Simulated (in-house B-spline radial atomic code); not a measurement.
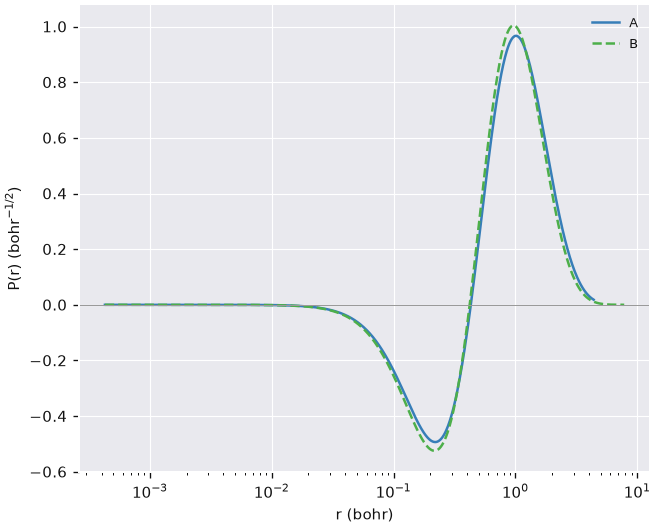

Ag³⁺ (Z = 47, 44 electrons) was computed in two configurations: [Ar] 3d9 4s2 4p6 4d8 5s1 (high spin); [Kr] 4d8 (high spin). Computed with an in-house B-spline radial code: scalar-relativistic (spin-free one-electron X2C) PBE, spin-polarised, spherical fractional occupations, Fermi nucleus, basis-set limit. Radial functions and radii carry no picture-change correction.

The plot shows P(r) = r R(r) of the 4d up orbital in both runs.

### Which curve belongs to which run?

A is [Kr] 4d8 (high spin) (⟨r⟩ = 1.25 bohr, eigenvalue −44.5 eV); B is [Ar] 3d9 4s2 4p6 4d8 5s1 (high spin) (⟨r⟩ = 1.17 bohr, eigenvalue −51.6 eV). The orbital is smaller where the other electrons screen the nucleus less.

Of two timed runs behind this, the shorter needed 0.28 s of wall time and the longer 0.29 s, on one thread (processor not recorded).
